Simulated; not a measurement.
# Neighbours in K₂NaAlH₆, shell by shell

K₂NaAlH₆, cubic, space group Fm3̄m (No. 225); a = 8.124 Å. This is the relaxed structure, by PBE.

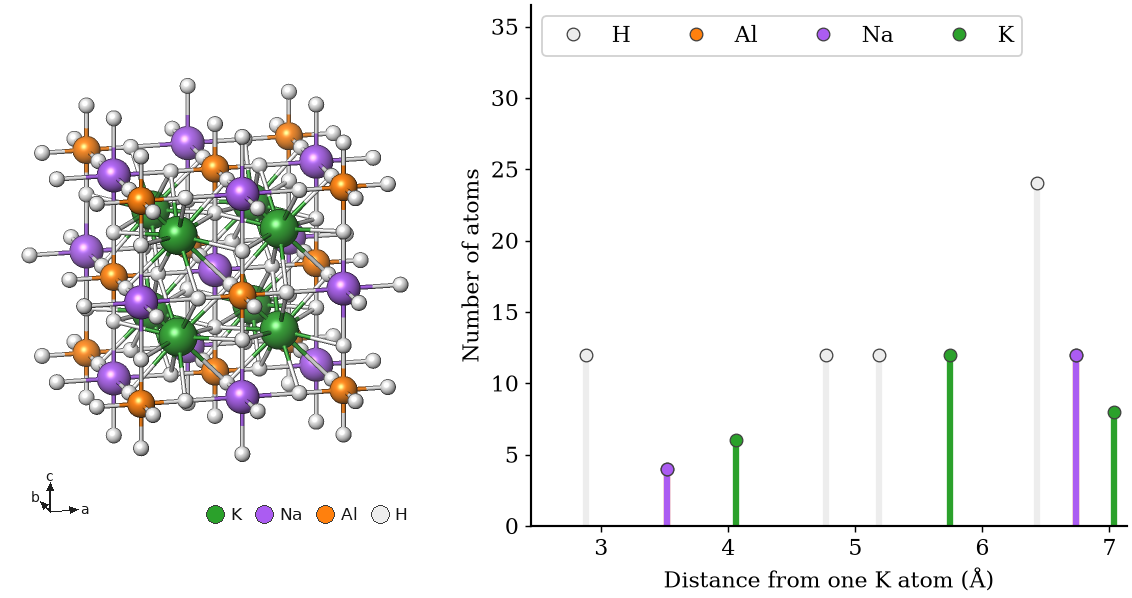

Counting outward from one K, the atoms come in shells: 12 H at 2.88 Å, 4 Al at 3.52 Å, 4 Na at 3.52 Å and 6 K at 4.06 Å. These are the distances at which a pair distribution function of the crystal peaks. The nearest other K atoms lie 4.06 Å away, 1.41 times as far as the first shell.

| distance (Å) | element | atoms |
| --- | --- | --- |
| 2.883 | H | 12 |
| 3.518 | Al | 4 |
| 3.518 | Na | 4 |
| 4.062 | K | 6 |
| 4.770 | H | 12 |
| 5.183 | H | 12 |
| 5.744 | K | 12 |
| 6.427 | H | 24 |
| 6.736 | Al | 12 |
| 6.736 | Na | 12 |
| 7.035 | K | 8 |

Cost of the run (cell relaxation, PBE, K2NaAlH6, 10 atoms, k-mesh 6×6×6, cutoff 420 eV): 5.1 s of wall time on 8 threads of Arm Neoverse N1, shared host.
